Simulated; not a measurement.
# What the image correction does: Sr_i in SrCl₂

A Sr interstitial, placed in a void with 5 neighbours (Sr_i) in SrCl₂ (Fm3̄m), in a supercell of 54 atoms. The total energies were computed with PBEsol. The same total energies are turned into formation energies twice: with the image charges screened by the host's static dielectric constant, and with no screening of the image charge.

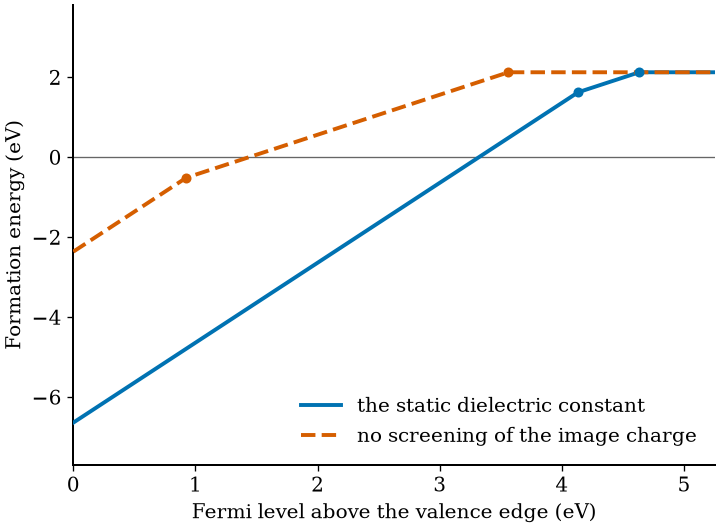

| charge state | static dielectric constant (eV) | no screening of the image charge (eV) | difference (eV) |
| --- | --- | --- | --- |
| +2 | −6.64 | −2.36 | 4.28 |
| +1 | −2.51 | −1.44 | 1.07 |
| 0 | 2.12 | 2.12 | 0.00 |

The image correction then takes the full Coulomb energy of point charges in vacuum; the state +2 shifts up by 4.28 eV, while the neutral one stays. ε(+2/+1) moves from 4.13 to 0.93 eV above the valence edge. Energies are for the Fermi level at the valence edge, with pure elements as references.

Measured cost of this study's runs, whether or not they are used above, all on 4 threads of Intel Xeon Platinum 8488C (Sapphire Rapids), shared host:

| run | level | formula | atoms | charge | k-mesh | cutoff | runs | wall time |
| --- | --- | --- | --- | --- | --- | --- | --- | --- |
| relaxation of atoms | PBEsol, spin-polarised | Sr19Cl36 | 55 | -1 to +1 | 1×1×1 | 420 eV | 3 | 2.4 to 4.5 min each |
| relaxation of atoms | PBEsol | Sr19Cl36 | 55 | 0 to +2 | 1×1×1 | 420 eV | 2 | 57 to 98 s each |
| relaxation of atoms | PBEsol | SrCl2 | 27 | 0 | 2×1×1 | 420 eV | 1 | 4.5 s |
| SCF and bands | PBEsol | SrCl2 | 3 | 0 | 7×7×7 | 420 eV | 2 | 0.94 s each |
| SCF and fields at the nuclei, from a saved state | PBEsol, spin-polarised | Sr19Cl36 | 55 | -1 to +1 | 2×2×2 | 420 eV | 3 | 2.2 to 3.5 min each |
| SCF, from a saved state | PBEsol | Sr19Cl36 | 55 | 0 to +2 | 2×2×2 | 420 eV | 5 | 60 s to 1.9 min each |
| SCF | PBEsol | SrCl2 | 27 | 0 | 4×2×2 | 420 eV | 1 | 9.1 s |
| place-levels (post-processing) | PBEsol | Sr19Cl36 | 55 | 0 | – | – | 1 | 0.42 s |
| place-levels (post-processing) (altered settings) | PBEsol | Sr19Cl36 | 55 | 0 | – | – | 1 | 0.41 s |

Each time is that of one step. Some steps read the files of earlier runs, which need not all be listed here.
